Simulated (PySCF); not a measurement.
CuF: energy and gradient calculation

The run: energy and gradient calculation of CuF. Method and program: B3LYP/6-31G*, RKS (PySCF 2.14.0).

The geometry comes from this level: PBE0-D4/def2-TZVP.

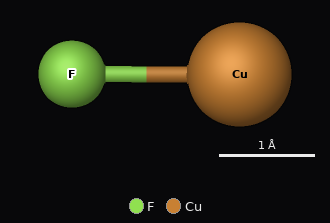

**Figure 1.** The input geometry (ball-and-stick view, seen on its broad side). Sticks mark near contacts.

Input (calc.py):
```python
import pyscf.grad
from pyscf import gto, dft

molecule = gto.Mole()
molecule.atom = '''
F      0.751010    -0.268940     0.377080
Cu    -0.751010     0.268940    -0.377080
'''
molecule.max_memory = 1860
molecule.spin = 0
molecule.verbose = 4
molecule.basis = '6-31g*'
molecule.build()

calc0 = dft.RKS(molecule, xc='b3lyp')
calc0.conv_tol = 1e-10
calc0.grids.level = 5
calc0.kernel()
if not calc0.converged:
    calc0 = calc0.newton().run(calc0.mo_coeff, calc0.mo_occ)

energy = calc0.e_tot
print('Final energy', energy)
grad = calc0.Gradients().kernel()
calc0.analyze()
```

Hardware: 1 thread of Arm Neoverse V1, 24 GiB of memory available, shared host.

Command:
```bash
OMP_NUM_THREADS=1 python calc.py
```

Output:
```
PySCF version 2.14.0

[INPUT] num. atoms = 2
[INPUT] num. electrons = 38
[INPUT] charge = 0
[INPUT] spin (= nelec alpha-beta = 2S) = 0
[INPUT] symmetry False subgroup None
[INPUT] Mole.unit = angstrom
[INPUT] Symbol           X                Y                Z      unit          X                Y                Z       unit  Magmom
[INPUT]  1 F      0.751010000000  -0.268940000000   0.377080000000 AA    1.419203216810  -0.508222943941   0.712577927051 Bohr   0.0
[INPUT]  2 Cu    -0.751010000000   0.268940000000  -0.377080000000 AA   -1.419203216810   0.508222943941  -0.712577927051 Bohr   0.0

nuclear repulsion = 78.265944972092
number of shells = 18
number of NR pGTOs = 124
number of NR cGTOs = 48
basis = 6-31g*
ecp = {}

******** <class 'pyscf.dft.rks.RKS'> ********
method = RKS
initial guess = minao
damping factor = 0
level_shift factor = 0
DIIS = <class 'pyscf.scf.diis.CDIIS'>
diis_start_cycle = 1
diis_space = 8
diis_damp = 0
SCF conv_tol = 1e-10
SCF conv_tol_grad = None
SCF max_cycles = 50
direct_scf = True
direct_scf_tol = 1e-13
XC library pyscf.dft.libxc version 7.0.0
    S. Lehtola, C. Steigemann, M. J.T. Oliveira, and M. A.L. Marques.,  SoftwareX 7, 1–5 (2018)
XC functionals = b3lyp
    P. J. Stephens, F. J. Devlin, C. F. Chabalowski, and M. J. Frisch.,  J. Phys. Chem. 98, 11623 (1994)
radial grids:
    Treutler-Ahlrichs [JCP 102, 346 (1995); DOI:10.1063/1.469408] (M4) radial grids

becke partition: Becke, JCP 88, 2547 (1988); DOI:10.1063/1.454033
pruning grids: <function nwchem_prune>
grids dens level: 5
symmetrized grids: False
atomic radii adjust function: <function treutler_atomic_radii_adjust>
small_rho_cutoff = 0
Set gradient conv threshold to 1e-05
Initial guess from minao.
tot grids = 88616
init E= -1739.58440863681
  HOMO = -0.0913185850160252  LUMO = -0.0769457609412365  gap/eV = 0.39110
cycle= 1 E= -1739.31906050021  delta_E= 0.265  |g|= 2.19  |ddm|= 1.77

WARN: HOMO -0.185138825550688 == LUMO -0.185138632350529

cycle= 2 E= -1734.22156866625  delta_E=  5.1  |g|= 5.35  |ddm|= 3.84
  HOMO = -0.450423064046564  LUMO = -0.20575939589066  gap/eV = 6.65764
cycle= 3 E= -1739.58499303901  delta_E= -5.36  |g|= 1.87  |ddm|= 3.25
  HOMO = -0.282168803022783  LUMO = -0.156483164106813  gap/eV = 3.42008
cycle= 4 E= -1740.00105532373  delta_E= -0.416  |g|= 0.631  |ddm|= 0.953
  HOMO = -0.228765527393819  LUMO = -0.125571313273217  gap/eV = 2.80806
cycle= 5 E= -1740.04866488376  delta_E= -0.0476  |g|= 0.192  |ddm|= 0.38
  HOMO = -0.224166012049231  LUMO = -0.113722505354265  gap/eV = 3.00532
cycle= 6 E= -1740.05601400302  delta_E= -0.00735  |g|= 0.0399  |ddm|= 0.137
  HOMO = -0.221649142011786  LUMO = -0.110458028323804  gap/eV = 3.02566
cycle= 7 E= -1740.0562358587  delta_E= -0.000222  |g|= 0.0298  |ddm|= 0.0537
  HOMO = -0.223932098276115  LUMO = -0.111659269762334  gap/eV = 3.05510
cycle= 8 E= -1740.05634153139  delta_E= -0.000106  |g|= 0.00999  |ddm|= 0.0146
  HOMO = -0.224538203879022  LUMO = -0.111919790255267  gap/eV = 3.06450
cycle= 9 E= -1740.05635149206  delta_E= -9.96e-06  |g|= 0.00388  |ddm|= 0.00407
  HOMO = -0.224918643405849  LUMO = -0.112096141537554  gap/eV = 3.07006
cycle= 10 E= -1740.05635331496  delta_E= -1.82e-06  |g|= 0.000179  |ddm|= 0.00243
  HOMO = -0.224933864870337  LUMO = -0.112103188874336  gap/eV = 3.07028
cycle= 11 E= -1740.0563533186  delta_E= -3.64e-09  |g|= 4.13e-05  |ddm|= 8.03e-05
  HOMO = -0.22493907203709  LUMO = -0.112106214951477  gap/eV = 3.07034
cycle= 12 E= -1740.05635331883  delta_E= -2.31e-10  |g|= 3.22e-06  |ddm|= 3.19e-05
  HOMO = -0.22493870139782  LUMO = -0.112106048060529  gap/eV = 3.07033
cycle= 13 E= -1740.05635331884  delta_E= -1.23e-11  |g|= 7.45e-07  |ddm|= 9.87e-06
  HOMO = -0.22493857635312  LUMO = -0.112105986485994  gap/eV = 3.07033
```

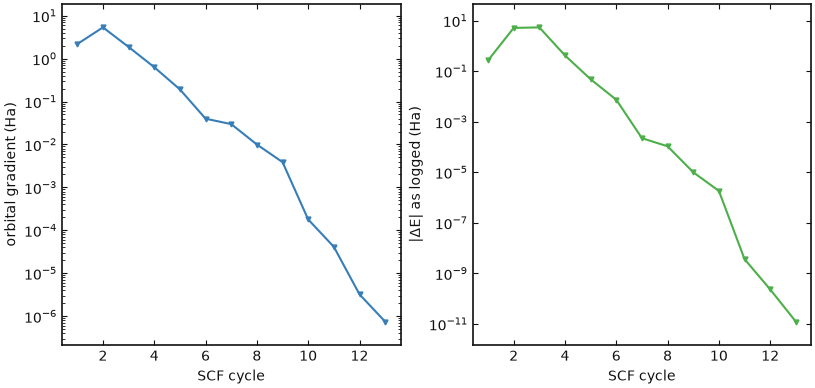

**Figure 2.** Convergence of the self-consistent field: orbital gradient and size of the energy change against the SCF cycle. The residual comes down, with one marked jump up, by a factor of about 2.5, at step 2.

```
Extra cycle  E= -1740.05635331883  delta_E= 5.23e-12  |g|= 1.55e-06  |ddm|= 3.39e-06
converged SCF energy = -1740.05635331883
Final energy -1740.0563533188347

******** <class 'pyscf.grad.rks.Gradients'> for <class 'pyscf.dft.rks.RKS'> ********
unit = Eh/Bohr
grid_response = False
--------------- RKS gradients ---------------
         x                y                z
0 F     0.0398328101    -0.0142665820     0.0199900639
1 Cu    -0.0398483097     0.0142699249    -0.0200077822
----------------------------------------------
**** SCF Summaries ****
Total Energy =                       -1740.056353318834681
Nuclear Repulsion Energy =              78.265944972092029
One-electron Energy =                -2583.778990119133141
Two-electron Energy =                  765.456691828206431
Two-electron Coulomb Energy =          843.262080816748153
DFT Exchange-Correlation Energy =      -77.805388988541765
HOMO-LUMO gap [eV] =                     3.070331158510702
**** MO energy ****
MO #1   energy= -322.981181559916  occ= 2
MO #2   energy= -38.8091221100558  occ= 2
MO #3   energy= -34.0238779121584  occ= 2
MO #4   energy= -34.0123579270665  occ= 2
MO #5   energy= -34.0123576830797  occ= 2
MO #6   energy= -24.598764949357   occ= 2
MO #7   energy= -4.2850185392443   occ= 2
MO #8   energy= -2.79660503148061  occ= 2
MO #9   energy= -2.76956475844307  occ= 2
MO #10  energy= -2.76956441803597  occ= 2
MO #11  energy= -1.05096660369428  occ= 2
MO #12  energy= -0.370636138813372 occ= 2
MO #13  energy= -0.331057411851785 occ= 2
MO #14  energy= -0.331057130080016 occ= 2
MO #15  energy= -0.24290485890963  occ= 2
MO #16  energy= -0.242904661435005 occ= 2
MO #17  energy= -0.237762493875459 occ= 2
MO #18  energy= -0.237762192709969 occ= 2
MO #19  energy= -0.22493857635312  occ= 2
MO #20  energy= -0.112105986485994 occ= 0
MO #21  energy= 0.00507531565462834 occ= 0
MO #22  energy= 0.00507533463374632 occ= 0
MO #23  energy= 0.0597844757369463 occ= 0
MO #24  energy= 0.140541543664645  occ= 0
MO #25  energy= 0.23151914244464   occ= 0
MO #26  energy= 0.231519166834427  occ= 0
MO #27  energy= 0.353195177319599  occ= 0
MO #28  energy= 1.2624091717728    occ= 0
MO #29  energy= 1.26240967059954   occ= 0
MO #30  energy= 1.39277731159916   occ= 0
MO #31  energy= 1.66956528407504   occ= 0
MO #32  energy= 1.73022820452149   occ= 0
MO #33  energy= 1.73022824713461   occ= 0
MO #34  energy= 1.83252928732964   occ= 0
MO #35  energy= 1.89282063351923   occ= 0
MO #36  energy= 1.89282070246254   occ= 0
MO #37  energy= 2.02268547314678   occ= 0
MO #38  energy= 2.02268565502512   occ= 0
MO #39  energy= 2.12585170867452   occ= 0
MO #40  energy= 2.12585180921517   occ= 0
MO #41  energy= 2.3284626971529    occ= 0
MO #42  energy= 2.4004241800946    occ= 0
MO #43  energy= 2.40042418875684   occ= 0
MO #44  energy= 2.41394587171757   occ= 0
MO #45  energy= 2.4139458846254    occ= 0
MO #46  energy= 2.70998684294122   occ= 0
MO #47  energy= 2.70998687157354   occ= 0
MO #48  energy= 3.23001211061056   occ= 0
 ** Mulliken pop on meta-lowdin orthogonal AOs  **
 ** Mulliken pop  **
pop of  0 F 1s            1.99997
pop of  0 F 2s            1.95709
pop of  0 F 3s            0.00392
pop of  0 F 2px           1.77242
pop of  0 F 2py           1.93467
pop of  0 F 2pz           1.91162
pop of  0 F 3px           0.00089
pop of  0 F 3py           0.00126
pop of  0 F 3pz           0.00121
pop of  0 F 3dxy          0.00100
pop of  0 F 3dyz          0.00036
pop of  0 F 3dz^2         0.00064
pop of  0 F 3dxz          0.00112
pop of  0 F 3dx2-y2       0.00101
pop of  1 Cu 1s           2.00000
pop of  1 Cu 2s           1.99998
pop of  1 Cu 3s           1.99980
pop of  1 Cu 4s           0.83044
pop of  1 Cu 5s           0.01642
pop of  1 Cu 2px          2.00000
pop of  1 Cu 2py          2.00000
pop of  1 Cu 2pz          2.00000
pop of  1 Cu 3px          1.99985
pop of  1 Cu 3py          1.99989
pop of  1 Cu 3pz          1.99989
pop of  1 Cu 4px          0.01271
pop of  1 Cu 4py          0.03926
pop of  1 Cu 4pz          0.03549
pop of  1 Cu 5px          0.00661
pop of  1 Cu 5py          0.00632
pop of  1 Cu 5pz          0.00636
pop of  1 Cu 3dxy         1.88875
pop of  1 Cu 3dyz         1.97069
pop of  1 Cu 3dz^2        1.96807
pop of  1 Cu 3dxz         1.78934
pop of  1 Cu 3dx2-y2      1.83966
pop of  1 Cu 4dxy         0.00056
pop of  1 Cu 4dyz         0.00062
pop of  1 Cu 4dz^2        0.00063
pop of  1 Cu 4dxz         0.00046
pop of  1 Cu 4dx2-y2      0.00051
pop of  1 Cu 4f-3         0.00008
pop of  1 Cu 4f-2         0.00007
pop of  1 Cu 4f-1         0.00003
pop of  1 Cu 4f+0         0.00005
pop of  1 Cu 4f+1         0.00011
pop of  1 Cu 4f+2         0.00007
pop of  1 Cu 4f+3         0.00010
 ** Mulliken atomic charges  **
charge of    0F =     -0.58718
charge of    1Cu =      0.58718
Dipole moment(X, Y, Z, Debye): -3.49661,  1.25215, -1.75564
```

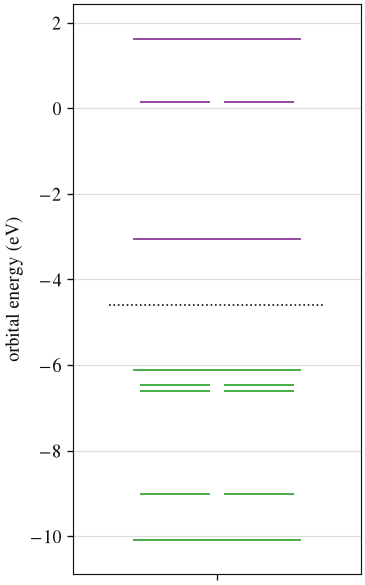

**Figure 3.** Orbital energies near the frontier; the dotted line parts filled from empty levels, and levels within 0.02 eV of each other stand side by side. Highest filled −6.12 eV, lowest empty −3.05 eV, 3.07 eV apart.

Key numbers:

| quantity | value |
| --- | --- |
| outcome | converged |
| total energy | −1740.056353 hartree |
| basis functions | 48 |
| largest force | 2.407 eV/Å |
| HOMO | −6.12 eV |
| LUMO | −3.05 eV |
| dipole moment | 4.11 D |
| wall time | 6.9 s |
| peak memory | 0.52 GiB |
